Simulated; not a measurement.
# SiCN (quartet): inputs that go wrong at distance N2–Si3 = 3.082 Å

2 inputs are run for SiCN (quartet) as typed; the log has to tell whether the result can be used and what must change.

Computed with an electronic-structure code, Gaussian basis. Level: the settings change from run to run.

## 1. The system

The geometry derives from a PBE0/def2-TZVP stationary point (not a proven minimum). One bond is set to the value named and the two fragments are kept rigid.

3 atoms, charge 0, spin multiplicity 4.

Atoms are counted from 1 here; the program's logs count them from 0.

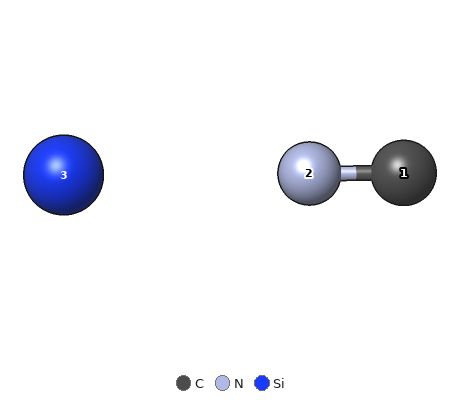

The structure; carbon dark grey, nitrogen light blue, silicon blue; atoms are numbered from 1 in the order of the file.

Geometry (Å):

| atom | x (Å) | y (Å) | z (Å) |
| --- | --- | --- | --- |
| C1 | 0.0000 | 0.0000 | -1.8147 |
| N2 | 0.0000 | 0.0000 | -0.6336 |
| Si3 | 0.0000 | 0.0000 | 2.4484 |

## 2. Attempt 1

The input, in.yaml:

```yaml
crystal:
  periodic: [false, false, false]
  atoms:
    - {symbol: C, position_ang: [0.000000, 0.000000, -1.814733]}
    - {symbol: N, position_ang: [0.000000, 0.000000, -0.633633]}
    - {symbol: Si, position_ang: [0.000000, 0.000000, 2.448367]}
basis:
  gaussian: {orbitals: cc-pVDZ}
correlation: {method: sc_nevpt2, electrons: all, active_space: {window: {electrons: 5, orbitals: 5}}}
magnetization: {spin_polarized: true, initial_magnetization: 3}
```

Launch:

```
dft run in.yaml --threads 1 --pin off --events-out ev --progress --plain --max-ram 2393MiB
```

Output:

```text
Error: invalid value for `correlation.active_space`: it starts from restricted Hartree–Fock orbitals; set hamiltonian.xc: hf without magnetization.spin_polarized
```

It took 0.03 s on 1 thread of Intel Xeon 6975P-C, shared host.

Diagnosis: The run was refused. An active space is asked on unrestricted orbitals. Fix: drop spin_polarized: true.

## 3. Attempt 2

The input, in.yaml:

```yaml
crystal:
  periodic: [false, false, false]
  atoms:
    - {symbol: C, position_ang: [0.000000, 0.000000, -1.814733]}
    - {symbol: N, position_ang: [0.000000, 0.000000, -0.633633]}
    - {symbol: Si, position_ang: [0.000000, 0.000000, 2.448367]}
basis:
  gaussian: {orbitals: cc-pVDZ, fitting: {mean_field: def2-universal-jkfit}}
magnetization: {spin_polarized: false, initial_magnetization: 3}
correlation: {active_space: {window: {electrons: 3, orbitals: 1}}}
```

The command is unchanged.

Output:

```text
Functional definition: HF
  name "HF"
  cite "Fock, Z. Phys. 61, 126 (1930) doi:10.1007/BF01340294"
  parent pbe
  exchange = exact_x
  correlation = 0
280 factors; integrals over basis functions are off by at most 3.0e-2 eV
mean field evaluation 1: about -10367.0474 eV, gradient 1.9e1 eV
mean field evaluation 2: about -10366.9010 eV, gradient 2.3e1 eV
mean field evaluation 4: about -10368.5320 eV, gradient 3.2e0 eV
mean field evaluation 8: about -10368.7837 eV, gradient 2.8e-1 eV
mean field evaluation 16: about -10367.9994 eV, gradient 2.5e0 eV
mean field evaluation 32: about -10368.2540 eV, gradient 1.9e0 eV
mean field evaluation 64: about -10368.5652 eV, gradient 1.4e0 eV
mean field evaluation 96: about -10368.3572 eV, gradient 6.4e-1 eV
mean field -10368.78453835 eV, -381.0458035697 hartree, gradient 4.5e-6 eV, S^2 3.750000; 18 other end points of the search recorded, 0 dependent functions left out
reference -10368.78453835 eV, -381.0458035697 hartree; 15, 12 occupied and 31, 34 virtual orbitals, 280 factors
Error: 3 electrons in 1 orbitals form no window around the highest filled level of the reference
```

Run time: 1.5 s. Hardware: 1 thread of Intel Xeon 6975P-C, shared host.

Diagnosis: The run stopped with an error. The active window can't be built from these electrons and orbitals. Cure: choose counts that fit the spin, the electrons and the basis.

## 4. Summary

| attempt | level | ended | cause | time |
| --- | --- | --- | --- | --- |
| 1 | NEVPT2(5,5)/cc-pVDZ | refused | an active space is asked on unrestricted orbitals | 0.03 s |
| 2 | CASSCF(3,1)/cc-pVDZ | stopped by an error | the active window can't be built from these electrons and orbitals | 1.5 s |

1 refused, 1 stopped by an error.
